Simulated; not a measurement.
## The self-interstitial O_i (6-fold void) in HfO2 (P2_1/c) at charge −2

How does the lattice of HfO2 (P2_1/c) respond to O_i (6-fold void) at charge −2, and which states lie at the filling edge? The model is a cell of 96 host atoms with 1 O put in.

Method: plane-wave PAW DFT, r2SCAN; relaxation and single points of a defect supercell at fixed charge in a uniform background.

**1. Set-up**

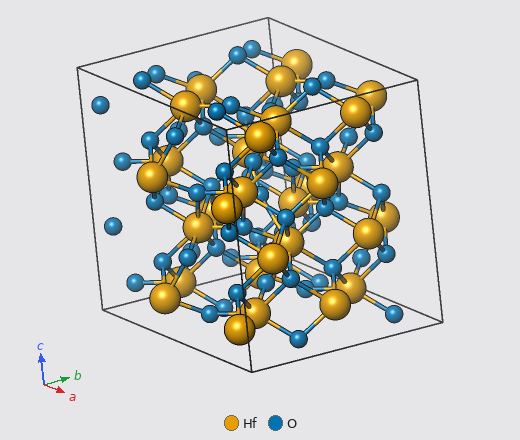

Start, viewed from a free direction; hafnium orange, oxygen blue. Bonds to atoms that aren't drawn are left out.

The cell holds 97 atoms: 32 Hf and 65 O. Cell: a = 10.229 Å, b = 10.363 Å, c = 10.593 Å, α = 90.0°, β = 99.5°, γ = 90.0°. It derives from HfO2 (space group P2_1/c). Nearest the centre at fractional (0.460, 0.238, 0.001): O97 at 0.00 Å, O57 at 1.99 Å, Hf3 at 1.99 Å, O10 at 2.02 Å, O72 at 2.02 Å, O23 at 2.09 Å, O7 at 2.22 Å, Hf61 at 2.59 Å. The cell carries charge −2.

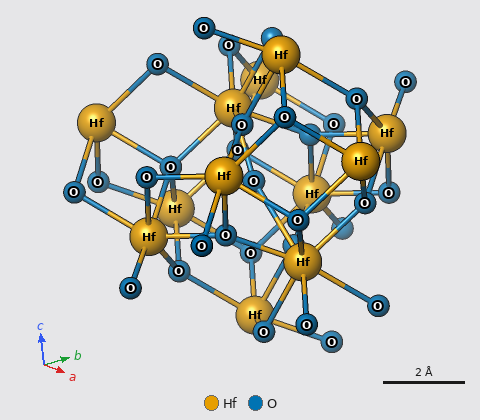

The atoms within 5 Å of the centre.

The host's dielectric constants go in as inputs: principal values (4.68, 5.06, 5.10) for the electrons alone, principal values (15.30, 19.46, 21.76) with the ions, computed on the host (DFPT, PBEsol, on the r2SCAN cell), and a cell off the functional's own equilibrium shifts the ionic part.

The cell's shortest repeat is 10.2 Å.

The total moment is held at 2 μB.

**2. Relaxation, r2SCAN**

Each atom starts 0.05 Å or so off its site in a random direction. Forces are taken at one point at (¼, ¼, ¼). The cell holds 2 electrons more than the neutral one, with a uniform background that keeps it neutral on the whole. The moment is locked at 2 μB to get this spin state; other moments, where tried, are runs of their own.

The input, qm2_M2.relax/input.yaml:

```yaml
crystal:
  lattice:
    - [5.11472524, 0.0, 0.00439096]
    - [0.0, 5.18131434, 0.0]
    - [-0.8752188, 0.0, 5.22383757]
  atoms:
    - { symbol: Hf, position: [0.27617734, 0.45817284, 0.70826142] }
    - { symbol: Hf, position: [0.72382266, 0.95817284, 0.79173858] }
    - { symbol: Hf, position: [0.72382266, 0.54182716, 0.29173858] }
    - { symbol: Hf, position: [0.27617734, 0.04182716, 0.20826142] }
    - { symbol: O, position: [0.44799697, 0.74237157, 0.97842192] }
    - { symbol: O, position: [0.55200303, 0.24237157, 0.52157808] }
    - { symbol: O, position: [0.55200303, 0.25762843, 0.02157808] }
    - { symbol: O, position: [0.44799697, 0.75762843, 0.47842192] }
    - { symbol: O, position: [0.06994267, 0.33347536, 0.34426322] }
    - { symbol: O, position: [0.93005733, 0.83347536, 0.15573678] }
    - { symbol: O, position: [0.93005733, 0.66652464, 0.65573678] }
    - { symbol: O, position: [0.06994267, 0.16652464, 0.84426322] }
  supercell: [2, 2, 2]
  defects:
    - { interstitial: { symbol: O, position: [0.460359, 0.238119, 0.001468] } }
total_charge: -2
basis:
  ecutwfc: 500
  xc_grid: 2
hamiltonian:
  xc: r2scan
  pseudopotentials: { kind: paw, paw: { folder: soft_1 } }
kpoints:
  mp_grid: { grid: [1, 1, 1], shift: [0.25, 0.25, 0.25] }
magnetization:
  spin_polarized: true
  initial_magnetization: 2
  spin_locking: { lock_magnetization: hard }
scf:
  occupations: { method: fixed }
  max_iter: 60
output:
  forces: true
  charged_corrections:
    epsilon: [[5.04, 0.0, 0.14], [0.0, 5.06, 0.0], [0.14, 0.0, 4.74]]
    static_epsilon: [[21.35, 0.0, 1.58], [0.0, 19.46, 0.0], [1.58, 0.0, 15.71]]
relax:
  f_tol: 0.02
  max_steps: 80
  random_displacement: { amplitude: 0.05, seed: 2865 }
checkpoint:
  write: "../qm2_M2.relax.run"
  compress: false
  write_wavefunctions: true
  write_every: 100000
```

Launch:

```console
$ dft run input.yaml --threads 32 --pin off --max-ram 56524MiB --backend cuda --events-out ev --progress --plain --runs-dir out --max-vram 78GiB
```

Log:

```text
[... repeated set-up lines and file paths are left out, and long positions are rounded to six places ...]
Warning: This run holds its total moment fixed (magnetization.spin_locking.lock_magnetization: hard) and mixes its density by anderson or broyden (scf.mixing.algorithm, typed or taken by auto). Slabs  [...]
Engine: dft, aarch64-unknown-linux-gnu
[...]
Pseudopotential: Hf, paw, valence charge 26, recommended cutoff 500 eV (meta_gga), soft_1/Hf.paw
Pseudopotential: O, paw, valence charge 6, recommended cutoff 500 eV (meta_gga), soft_1/O.paw
Functional definition: r2SCAN
[...]
Crystal: 97 atoms, lattice volume = 1107.655 Å³
Basis set: ecut = 500 eV, 28081 PW (Γ), exchange–correlation on 150×160×160 points (8 copies of the dense FFT grid, shifted against one another)
[...]
SCF iter  16: F=-540595.866226 eV  HF=-540595.866224 eV  |F-HF|=1.78e-6  |Δ(HF+E_count)|=   1.03e-5  Δρ=5.84e-6 (↑5.84e-6 ↓5.78e-6)  dr2=8.88e-7  dr2_τ=1.95e-8  dr2_m=3.14e-9  M=2.000 μB ∫|m|=2.200 μB [...]
SCF 1 converged in 16 iterations: F = -540595.866226 eV  dr2 = 8.88e-7
[...]
relax step   1: F+E_penalty+E_count = -540595.86622598 eV  Δ(F+E_penalty+E_count) = +0.000e0 eV  max|allowed force component| = 5.013e0 eV/Å  Δτ_max = 0.0000 Å  (16 SCF iters, dr2 threshold 1.00e-5 eV [...]
[... the SCF cycles and remarks between the steps are left out from here to the last step ...]
relax step   9: F+E_penalty+E_count = -540601.41603262 eV  Δ(F+E_penalty+E_count) = -4.932e-3 eV  max|allowed force component| = 6.063e-2 eV/Å  Δτ_max = 0.0287 Å  (8 SCF iters, dr2 threshold 3.11e-6 e [...]
relax step  10: F+E_penalty+E_count = -540601.41784681 eV  Δ(F+E_penalty+E_count) = -1.814e-3 eV  max|allowed force component| = 3.738e-2 eV/Å  Δτ_max = 0.0152 Å  (8 SCF iters, dr2 threshold 6.93e-7 e [...]
[...]
relax step  12: F+E_penalty+E_count = -540601.41933649 eV  Δ(F+E_penalty+E_count) = -5.455e-4 eV  max|allowed force component| = 1.611e-2 eV/Å  Δτ_max = 0.0133 Å  (9 SCF iters, accepted)
[...]
SCF converged after 2 iterations
[...]
```

Elapsed: 30 s, on 1 × NVIDIA GB200 with 32 threads of Arm Neoverse V2, shared host; peak memory 4.1 GiB; 86 s of CPU time.

The steps of the relaxation:

| step | energy less that of the first step (eV) | largest force component (eV/Å) |
| --- | --- | --- |
| 1 | 0.0000 | 5.0134 |
| 2 | -3.9362 | 1.4405 |
| 3 | -5.0174 | 0.6458 |
| 4 | -5.4495 | 0.3899 |
| 5 | -5.4420 | 0.6895 |
| 6 | -5.5091 | 0.1862 |
| 7 | -5.5255 | 0.2959 |
| 8 | -5.5449 | 0.1285 |
| 9 | -5.5498 | 0.0606 |
| 10 | -5.5516 | 0.0374 |
| 11 | -5.5526 | 0.0247 |
| 12 | -5.5531 | 0.0161 |

Relaxation step 5 was tried and not accepted.

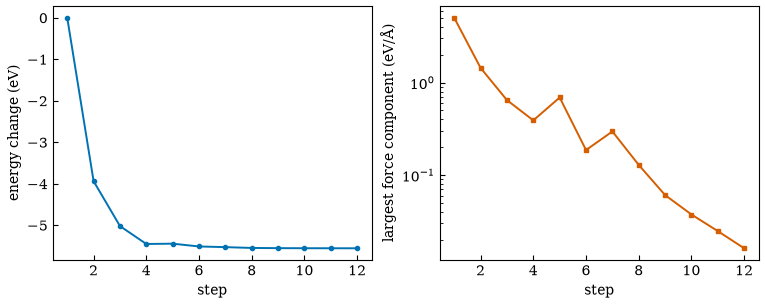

Energy and largest force along the relaxation.

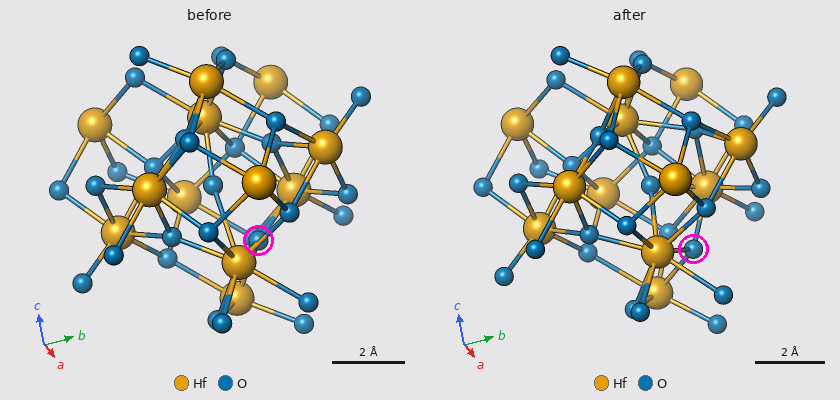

Before and after: the atoms that start within 5 Å of the centre. O23, which moves most, is ringed if it is among them.

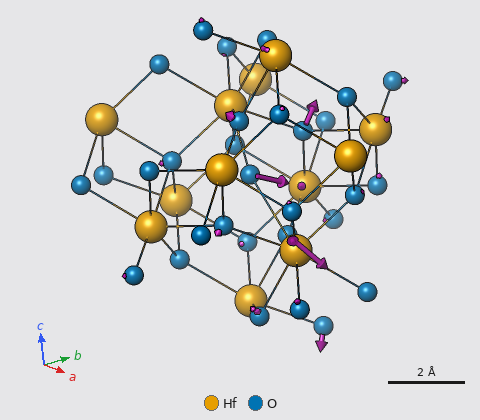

Displacements in the relaxation from the typed sites near the centre, exaggerated, the mean shift taken out; the longest in the cell stands for 0.68 Å.

The atoms that moved most (Å, from the sites as typed, ahead of the random displacement, the mean shift of all atoms taken out):

| atom | dx | dy | dz | length |
| --- | --- | --- | --- | --- |
| O23 | 0.235 | 0.434 | -0.464 | 0.677 |
| O97 | 0.059 | 0.539 | -0.211 | 0.581 |
| O10 | -0.145 | 0.303 | 0.260 | 0.425 |
| O22 | 0.071 | -0.096 | -0.238 | 0.266 |
| Hf61 | -0.188 | 0.103 | 0.039 | 0.218 |
| O57 | -0.011 | -0.141 | 0.106 | 0.177 |
| O72 | 0.039 | -0.103 | -0.050 | 0.121 |
| Hf14 | 0.072 | -0.085 | 0.041 | 0.119 |

The largest force component ends at 0.0161 eV/Å, within the tolerance of 0.02 eV/Å. The energy fell by 5.55 eV, counted from the randomly displaced start.

Neighbours of O97 at the end:

```
atom  distance (Å)
 O10         2.075
 Hf3         2.099
Hf14         2.212
Hf61         2.299
 O23         2.308
 O72         2.504
 O57         2.565
 O17         2.634
  O7         2.668
```

**3. Single point**

The relaxed structure is kept and the sampling changed to a 2×2×2 shifted mesh. This run also reports how far each state near the gap is spread, and the spin density at the nuclei.

The sampling is now a 2×2×2 shifted mesh.

The input, qm2_M2.point/input.yaml:

```yaml
crystal:
  checkpoint: "../qm2_M2.relax.run"
  host: checkpoint
total_charge: -2
basis:
  ecutwfc: 500
  xc_grid: 2
hamiltonian:
  xc: r2scan
  pseudopotentials: { kind: paw, paw: { folder: soft_1 } }
kpoints:
  mp_grid: { grid: [2, 2, 2], shift: [0.5, 0.5, 0.5] }
magnetization:
  spin_polarized: true
  initial_magnetization: 2
  spin_locking: { lock_magnetization: hard }
scf:
  occupations: { method: fermi_dirac, width: 0.01 }
  max_iter: 60
output:
  forces: true
  eigenvalues: true
  charged_corrections:
    epsilon: [[5.04, 0.0, 0.14], [0.0, 5.06, 0.0], [0.14, 0.0, 4.74]]
    static_epsilon: [[21.35, 0.0, 1.58], [0.0, 19.46, 0.0], [1.58, 0.0, 15.71]]
    defect_position: [0.460359, 0.238119, 0.001468]
  eigenstates: { localisation: true }
  populations: true
  efg: {}
  band_densities: [{ bands: [v1, v1] }, { bands: [c1, c1] }]
  write_density: true
  write_potential: true
  volumetric_format: npy
  elf: true
checkpoint:
  read: "../qm2_M2.relax.run"
  write: "../qm2_M2.point.run"
  compress: false
  write_wavefunctions: false
  write_every: 100000
```

Log:

```text
[...]
crystal.checkpoint: the structure is that of <dir>, a `relax` run, at its step 12: its result, under r2scan at a charge of -2 e; 97 atoms read, 0 with a starting moment; crystal.structure_sha256 for t [...]
Hf: output.efg is read without spin–orbit coupling, which moves field gradients at and beside such atoms by some per cent and up to a factor of two; PAW files take it under magnetization.noncollinear  [...]
[...]
Crystal: 97 atoms, lattice volume = 1107.655 Å³
Basis set: ecut = 500 eV, 28081 PW (Γ), exchange–correlation on 150×160×160 points (8 copies of the dense FFT grid, shifted against one another)
[...]
k-points: 4 of 8 (time reversal used)
[...]
SCF iter   1: F=—  HF=-540601.415151 eV  |F-HF|=—  |Δ(HF+E_count)|=         —  Δρ=4.26e-4 (↑4.26e-4 ↓2.16e-5)  dr2=4.30e-3  dr2_τ=6.30e-5  dr2_m=4.64e-4  M=2.000 μB ∫|m|=2.202 μB  β_m=1.20  ethr=3.76e [...]
[...]
SCF 1 converged in 10 iterations: F = -540601.422534 eV  dr2 = 3.30e-8
[...]
SCF converged after 10 iterations
[...]
--- Löwdin populations: 97 sites ---
[...]
spilling = 0.002735 (of n_electrons = 1224.000000)
--- Band densities, each state counted as filled ---
[...]
```

Elapsed: 19 s, on 1 × NVIDIA GB200 with 32 threads; peak memory 5.3 GiB; 4.6 min of CPU time.

Under r2SCAN at a 2×2×2 shifted mesh the largest force component on this structure is 0.06 eV/Å.

From eigenstates.tsv, first k-point; energies on the run's zero. The participation number counts the atoms that a state is spread over, of 97; bands count from 0.

```
spin  band  energy (eV)  occupation  participation  largest share on  share
down   605       12.284        1.00           47.1               O97   0.06
down   606       12.329        1.00           37.3               O24   0.05
down   607       12.367        1.00           34.0               O72   0.08
down   608       12.502        1.00           22.3               O60   0.07
down   609       12.569        1.00           22.1               O95   0.07
down   610       13.035        1.00            5.1               O23   0.35
down   611       14.751        0.00            2.9               O97   0.48
down   612       17.469        0.00           59.3               Hf1   0.03
down   613       17.571        0.00           57.6              Hf85   0.04
down   614       17.708        0.00           63.0               Hf4   0.03
down   615       17.777        0.00           40.5              Hf15   0.08
  up   607       12.333        1.00           44.9               O96   0.06
  up   608       12.429        1.00           22.0               O60   0.09
  up   609       12.567        1.00           20.6               O95   0.07
  up   610       12.732        1.00            7.6               O10   0.23
  up   611       12.936        1.00            5.2               O23   0.36
  up   612       17.394        1.00           54.2              Hf25   0.04
  up   613       17.524        0.00           56.3              Hf85   0.04
  up   614       17.655        0.00           62.2               Hf1   0.04
  up   615       17.724        0.00           42.1              Hf15   0.07
  up   616       17.771        0.00           53.3              Hf76   0.05
  up   617       17.813        0.00           43.9              Hf61   0.09
```

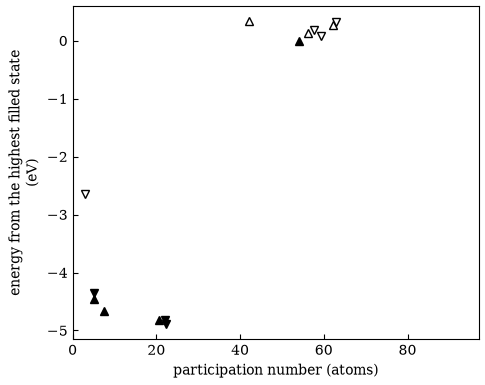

States next to the filling edge at the first k-point: energy against spread. Filled marks are occupied, open marks empty; triangles up and down are the spins.

Under r2SCAN at the first k-point of a 2×2×2 shifted mesh, the highest filled state is spin up, spread over 54 of 97 atoms, and the lowest empty one, 2.64 eV below it, is spin down, spread over 3 of 97 atoms.

The largest moments in the atoms' spheres: O97 0.53, O10 0.36, O72 0.04, O81 0.02, Hf25 0.02, Hf74 0.02 μB.

Isotropic hyperfine couplings from the contact spin densities (Fermi contact term with core polarisation, no dipolar part), the largest:

| atom | isotope | distance from the centre (Å) | contact spin density (e/Å³) | A (MHz) |
| --- | --- | --- | --- | --- |
| O97 | 17O | 0.58 | 0.765 | -34.4 |
| O10 | 17O | 2.41 | 0.628 | -28.2 |
| Hf3 | 177Hf | 1.90 | -0.822 | -11.0 |
| Hf14 | 177Hf | 2.74 | -0.635 | -8.5 |
| Hf76 | 177Hf | 3.61 | -0.537 | -7.2 |
| O72 | 17O | 2.14 | 0.113 | -5.1 |
| Hf61 | 177Hf | 2.41 | -0.268 | -3.6 |
| Hf1 | 177Hf | 5.35 | -0.243 | -3.3 |
| Hf73 | 177Hf | 6.42 | -0.226 | -3.0 |
| Hf50 | 177Hf | 5.92 | -0.224 | -3.0 |

From the caveats of place-levels on the r2SCAN run of this state at a 2×2×2 shifted mesh, each cut to its opening words:

- charge −2 (2 μB): it parts from the run at its places by a charge that spreads by about 2.3 Å along one vector (1.8 Å or more is wide), by the spins about the atoms, where the [...]
- charge −2 (2 μB): its moments are held at its close (magnetization.spin_locking), by a field of 1.330 eV a Bohr magneton, and its energy and levels are of the state that this [...]
- charge −2 (2 μB): flagged: stability check not made

**4. Summary of results**

```json
{
  "charge": "−2",
  "total moment": "2.00 μB, locked in the input",
  "energy over the lowest state of this charge, uncorrected": "3.68 eV",
  "energy gained in the first finished relaxation of this state as set up": "5.55 eV, from the start as set up",
  "largest displacement from the places given at the start": "0.68 Å",
  "neighbours of O97": "O 2.07, Hf 2.10, Hf 2.21, Hf 2.30, O 2.31, O 2.50 Å",
  "highest filled state at the first k-point": "spin up, spread over 54 of 97 atoms",
  "lowest empty state at the first k-point": "2.64 eV below it, spin down, spread over 3 of 97 atoms",
  "largest moment in an atom's sphere": "0.53 μB on O97"
}
```

What this shows: At charge −2 the cell relaxes by 5.55 eV from its start (a figure that depends in part on that start) in its first finished relaxation; after the last one (r2SCAN) atoms stand up to 0.68 Å from the places given at the start; at the first k-point the highest filled state is spread over 54 of 97 atoms and the lowest empty one lies 2.64 eV below it. place-levels (r2SCAN) holds charge −2 at 0 μB (lowest) and 2 μB (3.62 eV over the lowest), and puts (−1/−2) at 1.30 eV (no change of the lowest state) above the valence top, with a gap of 4.60 eV. Another run of this charge, with another spin or start, lies 3.68 eV lower under r2SCAN at a 2×2×2 shifted mesh, so this is not the ground state. The energy fell by 5.553 eV from the randomly displaced start; against the sites as typed, O23 ends farthest off, by 0.68 Å, once the mean shift is taken out. Limits: r2SCAN makes the gap too small and tends to spread out bound carriers; spin–orbit coupling, which can matter with heavy atoms, is left out.

[Logs are printed without paths, hosts, clocks, repeated set-up lines and the standing remarks that a program may print on its own settings, such as how far it seeks lower states.]

[Hosts, paths, dates, database ids (printed as entryN), source tags and the programs' standing remarks are cut or masked in the printed files.]

[A defect's name tells the site on which it was built; relaxed atoms can leave that site.]

[For some hosts the program warned that the k-mesh of the response run may be too coarse for force constants and the static dielectric constant; such warnings are not shown here.]
